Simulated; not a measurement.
# Band gap of SnF4 (I4/mmm) from density functionals to GW, part 2 of 2

What gap does each level of theory give for SnF4 (I4/mmm), and in what time?

Density functionals, hybrids and G0W0, plane waves, PAW. Known limits of the many-body steps: finite bands, screening cutoff and k mesh; no spin-orbit coupling in G0W0.

So far. Step 6 (HSE06 on the 6×6×6 mesh): Over mesh and listed points the gap is 5.764 eV, from k = (0.000, 0.000, 0.500) to k = Γ. The least direct gap found is 5.998 eV, at k = Γ. HSE06 against PBE: 5.764 − 3.561 = +2.203 eV. The runs also differ in mesh (8×8×8 and 6×6×6), so how much of this comes from the functional alone is not known. The program's warnings for this run: stress exchange threshold loose; stress scf threshold loose.

In doubt: masses and optical values from hybrid runs of this build are listed as unsure (steps 10, 11), which bears on the screening that GW takes from such a start.

### Step 8. DDH-PBE0 on the 6×6×6 mesh

The input asks for a share of exact exchange of one over the crystal's ε∞, which the program works out first.

This step: DFT, dielectric-dependent PBE0 (fraction 1/eps_inf of PBE), plane waves, PAW.

The input, input.yaml:

```yaml
crystal:
  lattice:
    - [-2.025, 2.025, 3.965]
    - [2.025, -2.025, 3.965]
    - [2.025, 2.025, -3.965]
  atoms:
    - { symbol: Sn, position: [0.0, 0.0, 0.0] }
    - { symbol: F, position: [0.237, 0.237, 0.0] }
    - { symbol: F, position: [0.763, 0.763, 0.0] }
    - { symbol: F, position: [0.5, 0.0, 0.5] }
    - { symbol: F, position: [0.0, 0.5, 0.5] }
  host: atoms
kpoints:
  mp_grid: { grid: [6, 6, 6] }
  band_path:
    path:
      - [0.0, 0.0, 0.0]
      - [0.0, 0.0, 0.5]
      - [0.25, 0.25, 0.25]
      - [0.0, 0.5, 0.0]
      - [0.5, 0.5, -0.5]
      - [0.3152084205, 0.6847915795, -0.3152084205]
      - [-0.3152084205, 0.3152084205, 0.3152084205]
      - [-0.1304168409, 0.1304168409, 0.5]
    npoints: 1
hamiltonian:
  xc:
    exchange: pbe
    correlation: pbe
    exx: { coeff: inverse_dielectric }
scf:
  occupations: { method: fixed }
  n_extra_bands: 5
output:
  forces: true
  stress: true
  eigenvalues: true
  write_density: true
  write_potential: true
  elf: true
  volumetric_format: npy
```

Run with:

```
> dft run input.yaml --threads 3 --pin off --max-ram 64512MiB --backend cuda --events-out ev --progress --plain --runs-dir out --devices 1 --max-vram 24GiB  # rebuilt from the run's record
```

Numbers of over 12 decimals in the logs are rounded to 6 here.

The program printed:

```text
[...]
the fraction of exact exchange is that of a crystal of Sn1F4
GPUs: using 1 of 1 available (devices: 1).
[...]
a weight of exact exchange comes from the crystal, and the text's number only plans the run
Solving k-mesh 4×4×4 for the fraction of exact exchange
[...]
--- Band table (eV; the first three rows and the last of 30) ---
  k-point 0: bands = [... 17 lower, -2.1404, -1.9361, -1.0695, -1.0695, 7.6673, 16.1257, 17.6917, 17.6917, ... 1 higher]
  k-point 1: bands = [... 17 lower, -1.9222, -1.8329, -1.5037, -1.0634, 8.5801, 16.4182, 16.5385, 17.5997, ... 1 higher]
  k-point 2: bands = [... 17 lower, -1.6485, -1.6216, -1.1877, -1.0791, 10.7340, 14.3823, 15.6552, 16.6111, ... 1 higher]
  k-point 29: bands = [... 17 lower, -1.9603, -1.9603, -1.0087, -1.0087, 9.0340, 14.9349, 16.8503, 18.3148, ... 1 higher]
[key lines of the parts left out:]
Free energy (F): -9263.634473 eV
Fermi energy:    -0.839495 eV
P = ⅓ Tr σ = -0.8127 GPa (-8.127 kbar)
```

The job ended after 77 s (1 × NVIDIA H100 80GB HBM3 (shared by 3 runs) with 3 threads of AMD EPYC 7R13 (Zen 3), shared host; peak memory 3.1 GiB).

This step gave:

| Quantity | Value |
| --- | --- |
| gap | 8.507 eV |
| valence top at | X |
| conduction bottom at | Γ |
| least direct gap | 8.737 eV |
| exact-exchange fraction | 0.4090 |

Over mesh and listed points the gap is 8.507 eV, from k = (0.000, 0.000, 0.500) to k = Γ. The least direct gap found is 8.737 eV, at k = Γ. DDH-PBE0 against PBE0: 8.507 − 6.530 = +1.977 eV, with the same mesh, files and cutoff, and both edges at the same k points. The program's warnings for this run: stress exchange threshold loose; stress scf threshold loose.

### Step 9. G0W0@PBE, 6×6×6 mesh, 417 empty bands, screening to 200 eV

G0W0 replaces the xc potential by a self-energy built once from the orbitals of the start. Levels are corrected in the window of bands that the input names, at points of the mesh.

This step: G0W0 on PBE, plane waves, PAW.

The input, input.yaml:

```yaml
crystal:
  lattice:
    - [-2.025, 2.025, 3.965]
    - [2.025, -2.025, 3.965]
    - [2.025, 2.025, -3.965]
  atoms:
    - { symbol: Sn, position: [0.0, 0.0, 0.0] }
    - { symbol: F, position: [0.237, 0.237, 0.0] }
    - { symbol: F, position: [0.763, 0.763, 0.0] }
    - { symbol: F, position: [0.5, 0.0, 0.5] }
    - { symbol: F, position: [0.0, 0.5, 0.5] }
kpoints:
  mp_grid: { grid: [6, 6, 6] }
hamiltonian:
  xc: pbe
scf:
  occupations: { method: fixed }
gw:
  n_empty_bands: 417
  ecut_chi: 200.0
  qp_bands: [v2, c2]
  qp_kpoints: band_edges
  screening: { model: contour_deformation }
```

The program printed:

```text
GPUs: using 1 of 1 available (devices: 1).
[...]
GPU FFT provider: cuFFT
GPU libraries: cuBLAS 13.8.2, cuFFT 12.4.0, cuSOLVER 12.3.4
Crystal: 5 atoms, lattice volume = 65.036 Å³
Basis set: ecut = 420 eV, 1273 PW (Γ)
Bands: 26, of which v1, the nominal top of the filled ones, is band 21 counted from 1 (20 counted from 0)
Symmetry: 16 space group operations
[...]
k-points: 30 of 216
[...]
20    20      2.0524   -31.5971     6.0929   -23.3782  0.7562    -0.1743    -0.0735  root ?
[...]
29    20      2.5484   -32.3274     6.0822   -24.1561  0.7589     0.3724     0.4592  root
    29    21      2.5484   -32.3274     6.0822   -24.1561  0.7589     0.3724     0.4592  root
    29    22      7.4451   -16.8376    -3.3318   -21.7355  0.8314     9.0279     9.0112  root
    29    23     13.2867    -9.1544    -3.7042   -14.2317  0.8485    14.6646    14.6597  root
[key lines of the parts left out:]
SCF converged after 6 iterations
Free energy (F): -9258.211976 eV
Fermi energy:    2.705438 eV
```

Elapsed: 59 s, on 1 × NVIDIA H100 80GB HBM3 (shared by 3 runs) with 3 threads; peak memory 2.6 GiB.

This step gave:

| Quantity | Value |
| --- | --- |
| bands summed | 438 |
| RPA ε∞ on this mesh (eigenvalues) | 2.362, 2.362, 2.362 |
| plane waves in the screening matrix | 429 |
| G0W0 gap over the corrected points | 6.916 eV |
| k of the valence top | 0, 0, -0.5 |
| k of the conduction bottom | 0, 0, 0 |
| starting gap on the mesh | 3.561 eV |
| Z at the valence top | 0.7603 |
| Z at the conduction bottom | 0.8441 |
| least direct G0W0 gap over the corrected points | 7.145 eV |

Over all 30 irreducible mesh points the G0W0 gap is 6.916 eV, from k = (0.000, 0.000, -0.500) to k = Γ. The PBE gap of this run on the mesh is 3.561 eV. The two states that bound the G0W0 gap lie that far apart at the start, so the correction of the gap is 6.916 − 3.561 = +3.355 eV. The program marks 2 of the 120 corrected levels as in doubt (energies apart), neither edge state among them.

### Step 10. G0W0@HSE06, 6×6×6 mesh, 417 empty bands, screening to 200 eV

This step: G0W0 on HSE06, plane waves, PAW.

Changes to input.yaml since step 9:

```diff
@@ -14,3 +14,3 @@
 hamiltonian:
-  xc: pbe
+  xc: hse06
 scf:
```

The program printed:

```text
GPUs: using 1 of 1 available (devices: 1).
[...]
GPU FFT provider: cuFFT
GPU libraries: cuBLAS 13.8.2, cuFFT 12.4.0, cuSOLVER 12.3.4
Crystal: 5 atoms, lattice volume = 65.036 Å³
Basis set: ecut = 420 eV, 1273 PW (Γ)
Bands: 26, of which v1, the nominal top of the filled ones, is band 21 counted from 1 (20 counted from 0)
Symmetry: 16 space group operations
[...]
k-points: 30 of 216
[...]
1    22      7.6083   -13.9533    -3.1981   -18.4069  0.8743     8.8696     8.8639  root
     1    23     15.3251    -8.8894    -3.7539   -13.8258  0.8676    16.5155    16.5077  root
[...]
29    20      0.8042   -32.3449     5.1113   -26.0706  0.8051    -0.3721    -0.3588  root
    29    21      0.8042   -32.3449     5.1113   -26.0706  0.8051    -0.3721    -0.3588  root
    29    22      8.0152   -15.7668    -3.3022   -20.4617  0.8670     9.4153     9.4080  root
    29    23     13.9197    -8.4393    -3.3620   -12.9368  0.8766    15.0641    15.0551  root
[key lines of the parts left out:]
Free energy (F): -9261.722598 eV
Fermi energy:    0.968126 eV
```

It took 1.7 min on 1 × NVIDIA H100 80GB HBM3 (shared by 3 runs) with 3 threads; peak memory 3.1 GiB.

This step gave:

| Quantity | Value |
| --- | --- |
| bands summed | 438 |
| RPA ε∞ on this mesh (eigenvalues) | 2.045, 2.045, 2.068 |
| plane waves in the screening matrix | 429 |
| G0W0 gap over the corrected points | 8.083 eV |
| k of the valence top | 0, 0, -0.5 |
| k of the conduction bottom | 0, 0, 0 |
| starting gap on the mesh | 5.764 eV |
| Z at the valence top | 0.8058 |
| Z at the conduction bottom | 0.8774 |
| least direct G0W0 gap over the corrected points | 8.320 eV |

Over 29 of 30 irreducible mesh points the G0W0 gap is 8.083 eV, from k = (0.000, 0.000, -0.500) to k = Γ. The HSE06 gap of this run on the mesh is 5.764 eV. The two states that bound the G0W0 gap lie that far apart at the start, so the correction of the gap is 8.083 − 5.764 = +2.319 eV. G0W0@HSE06 against G0W0@PBE with 438 bands: 8.083 − 6.916 = +1.167 eV, with the same mesh, files and cutoffs, and both edges at the same k points.

### Step 11. G0W0@PBE0, 6×6×6 mesh, 417 empty bands, screening to 200 eV

This step: G0W0 on PBE0, plane waves, PAW.

Changes to input.yaml since step 10:

```diff
@@ -14,3 +14,3 @@
 hamiltonian:
-  xc: hse06
+  xc: pbe0
 scf:
```

The program printed:

```text
GPUs: using 1 of 1 available (devices: 1).
[...]
GPU FFT provider: cuFFT
GPU libraries: cuBLAS 13.8.2, cuFFT 12.4.0, cuSOLVER 12.3.4
Crystal: 5 atoms, lattice volume = 65.036 Å³
Basis set: ecut = 420 eV, 1273 PW (Γ)
Bands: 26, of which v1, the nominal top of the filled ones, is band 21 counted from 1 (20 counted from 0)
Symmetry: 16 space group operations
[...]
k-points: 30 of 216
[...]
1    22      7.9700   -13.9320    -3.1269   -18.0251  0.8808     8.9392     8.9363  root
     1    23     15.7044    -8.8962    -3.6407   -13.4523  0.8763    16.6251    16.6199  root
[...]
29    20      0.3909   -32.3453     4.9357   -26.4869  0.8153    -0.5389    -0.5318  root
    29    21      0.3909   -32.3453     4.9357   -26.4869  0.8153    -0.5389    -0.5318  root
    29    22      8.3859   -15.7483    -3.2292   -20.0741  0.8738     9.4864     9.4825  root
    29    23     14.2954    -8.4387    -3.2571   -12.5587  0.8847    15.1624    15.1583  root
[key lines of the parts left out:]
Free energy (F): -9261.418447 eV
Fermi energy:    0.555741 eV
```

Run time: 3.7 min. Hardware: 1 × NVIDIA H100 80GB HBM3 (shared by 3 runs) with 3 threads; peak memory 3 GiB.

This step gave:

```yaml
bands_summed: 438
rpa_eps_infinity_on_this_mesh_eigenvalues: 1.997, 1.997, 2.021
plane_waves_in_the_screening_matrix: 429
g0w0_gap_over_the_corrected_points: 8.321 eV
k_of_the_valence_top: 0, 0, -0.5
k_of_the_conduction_bottom: 0, 0, 0
starting_gap_on_the_mesh: 6.530 eV
z_at_the_valence_top: 0.8158
z_at_the_conduction_bottom: 0.8837
least_direct_g0w0_gap_over_the_corrected_points: 8.559 eV
```

Over 29 of 30 irreducible mesh points the G0W0 gap is 8.321 eV, from k = (0.000, 0.000, -0.500) to k = Γ. The PBE0 gap of this run on the mesh is 6.530 eV. The two states that bound the G0W0 gap lie that far apart at the start, so the correction of the gap is 8.321 − 6.530 = +1.791 eV. G0W0@PBE0 against G0W0@HSE06 with 438 bands: 8.321 − 8.083 = +0.238 eV, with the same mesh, files and cutoffs, and both edges at the same k points.

### Step 12. All levels together

Each gap is the least one over the points named; times are wall times on shared hosts, not benchmarks. A G0W0 time includes the run's own self-consistent start. Runs with listed points see these and the mesh alone, so an edge that moves elsewhere is missed. Rows marked * are further runs, not shown as steps, whose inputs differ from the G0W0 step on the same start in the columns given; solver thresholds can differ too. Symmetry makes (0.000, 0.000, 0.500) and (0.000, 0.000, -0.500) one point.

```
     level   mesh       files, cutoff  bands summed, screening                            points  gap (eV)             valence top  conduction bottom  least direct gap (eV)     time
       LDA  8×8×8  soft_2 PAW, 420 eV                        -            mesh and listed points     3.326   (0.000, 0.000, 0.500)                  Γ                  3.572     13 s
       PBE  8×8×8  soft_2 PAW, 420 eV                        -                     mesh and path     3.561   (0.000, 0.000, 0.500)                  Γ                  3.799     11 s
   PBE+SOC  8×8×8  soft_2 PAW, 420 eV                        -            mesh and listed points     3.565   (0.000, 0.000, 0.500)                  Γ                  3.782    5.7 s
    r2SCAN  8×8×8  soft_2 PAW, 500 eV                        -            mesh and listed points     4.317   (0.000, 0.000, 0.500)                  Γ                  4.557    4.6 s
     HSE06  6×6×6  soft_2 PAW, 420 eV                        -            mesh and listed points     5.764   (0.000, 0.000, 0.500)                  Γ                  5.998     32 s
      PBE0  6×6×6  soft_2 PAW, 420 eV                        -            mesh and listed points     6.530   (0.000, 0.000, 0.500)                  Γ                  6.763     54 s
  DDH-PBE0  6×6×6  soft_2 PAW, 420 eV                        -            mesh and listed points     8.507   (0.000, 0.000, 0.500)                  Γ                  8.737     77 s
 G0W0@PBE*  6×6×6  soft_2 PAW, 420 eV              168, 100 eV    all 30 irreducible mesh points     6.907  (0.000, 0.000, -0.500)                  Γ                  7.138     24 s
  G0W0@PBE  6×6×6  soft_2 PAW, 420 eV              438, 200 eV    all 30 irreducible mesh points     6.916  (0.000, 0.000, -0.500)                  Γ                  7.145     59 s
G0W0@HSE06  6×6×6  soft_2 PAW, 420 eV              438, 200 eV  29 of 30 irreducible mesh points     8.083  (0.000, 0.000, -0.500)                  Γ                  8.320  1.7 min
 G0W0@PBE0  6×6×6  soft_2 PAW, 420 eV              438, 200 eV  29 of 30 irreducible mesh points     8.321  (0.000, 0.000, -0.500)                  Γ                  8.559  3.7 min
```

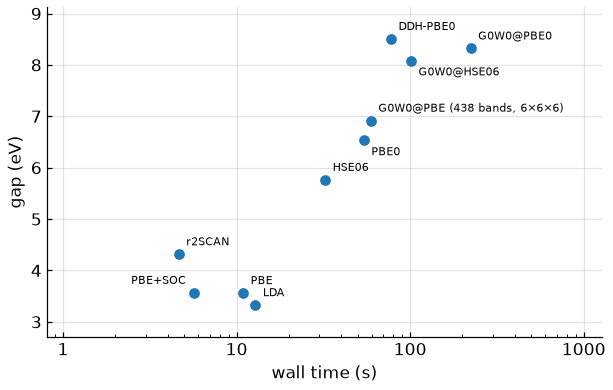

Gap against wall time for the runs shown as steps.

### Step 13. Outcome

```
LDA, over mesh and listed points                                 : 3.326 eV
PBE, over mesh and path                                          : 3.561 eV
PBE+SOC, over mesh and listed points                             : 3.565 eV
r2SCAN, over mesh and listed points                              : 4.317 eV
HSE06, over mesh and listed points                               : 5.764 eV
PBE0, over mesh and listed points                                : 6.530 eV
DDH-PBE0, over mesh and listed points                            : 8.507 eV
G0W0@PBE (438 bands, 6×6×6), over all 30 irreducible mesh points : 6.916 eV
G0W0@HSE06, over 29 of 30 irreducible mesh points                : 8.083 eV
G0W0@PBE0, over 29 of 30 irreducible mesh points                 : 8.321 eV
known limits                                                     : finite bands, screening cutoff and k mesh; no spin-orbit coupling in G0W0
```

**Reading.** The rows run from 3.326 eV (LDA) to 8.507 eV (DDH-PBE0). They differ in mesh, plane-wave cutoff, bands and screening cutoff of G0W0 and the points over which the gap was sought as well as in level, so only pairs that share these are like for like. PBE against LDA: 3.561 − 3.326 = +0.235 eV, with the same mesh, files and cutoff, and both edges at the same k points. PBE+SOC against PBE: 3.565 − 3.561 = +0.004 eV, with the same mesh, set of files (read in its fully relativistic form for the spin-orbit run) and cutoff, and both edges at the same k points. The spin-orbit run sees mesh and listed points alone, so its gap is an upper bound: the coupling can move an edge off these points, and the change over the zone, its sign included where it is small, is not known. PBE0 against HSE06: 6.530 − 5.764 = +0.766 eV, with the same mesh, files and cutoff, and both edges at the same k points. DDH-PBE0 against PBE0: 8.507 − 6.530 = +1.977 eV, with the same mesh, files and cutoff, and both edges at the same k points. G0W0@HSE06 against G0W0@PBE with 438 bands: 8.083 − 6.916 = +1.167 eV, with the same mesh, files and cutoffs, and both edges at the same k points. G0W0@PBE0 against G0W0@HSE06 with 438 bands: 8.321 − 8.083 = +0.238 eV, with the same mesh, files and cutoffs, and both edges at the same k points. The dielectric-dependent hybrid took 0.409 of exact exchange, against 0.25 in PBE0. G0W0@PBE (438 bands, 6×6×6) moves the gap of its own start on the mesh by 6.916 − 3.561 = +3.355 eV, between the same two levels. Both edges that PBE shows over mesh and path lie at k points where levels were corrected. Levels at other points were not corrected, so a lower G0W0 gap elsewhere in the zone is not ruled out. G0W0@HSE06 moves the gap of its own start on the mesh by 8.083 − 5.764 = +2.319 eV, between the same two levels. Both edges that HSE06 shows over mesh and listed points lie at k points where levels were corrected. Levels at other points were not corrected, so a lower G0W0 gap elsewhere in the zone is not ruled out. G0W0@PBE0 moves the gap of its own start on the mesh by 8.321 − 6.530 = +1.791 eV, between the same two levels. Both edges that PBE0 shows over mesh and listed points lie at k points where levels were corrected. Levels at other points were not corrected, so a lower G0W0 gap elsewhere in the zone is not ruled out. What spin-orbit coupling does to the G0W0 levels was not computed, so no sum with the G0W0 gap is formed. For G0W0@PBE: from 168 bands and 100 eV to 438 bands and 200 eV the gap moves by 6.916 − 6.907 = +0.009 eV; bands and screening cutoff rise together, so their parts are not told apart. Two runs can't test a law of convergence, so the limit is not known. The other G0W0 rows are shown at one basis each (438 bands), so their distance from the limit is not known here. For G0W0@PBE (438 bands, 6×6×6): the program marks 2 of the 120 corrected levels as in doubt (energies apart), neither edge state among them. The G0W0 runs are scalar-relativistic. No pair of G0W0 runs that differ in the mesh alone is shown (6×6×6 is a supercell whose nearest images lie 24 Å apart), so the error from the mesh is not known here. G0W0 is shown with one set of atomic data (soft_2 PAW), so the error from the files is not known here.

[Paths, hosts, dates, memory and timing lines, banners, echoed tables and standing remarks are left out of the program output.]

[Logs are printed without paths, hosts, clocks, repeated set-up lines and the standing remarks that a program may print on its own settings, such as how far it seeks lower states.]

[Runs of the session that timed out or met a known fault of the program may be left out.]

[Cells called generated may have been cut or substituted from an entry of the Crystallography Open Database or the Materials Project.]

[Hosts, paths, dates, database ids (printed as entryN), source tags and the programs' standing remarks are cut or masked in the printed files.]

[Where an RPA ε∞ is given, it is that of the G0W0 mesh and is not shown converged in it. Names of k-points follow the symmetry that the program found, which can be lower than the space group named. Band edges on a path are those of the sampled points; other points can move an edge, and change direct to indirect where valleys lie close.]

[Hybrid gaps are those of their k-mesh and are not shown converged in it.]
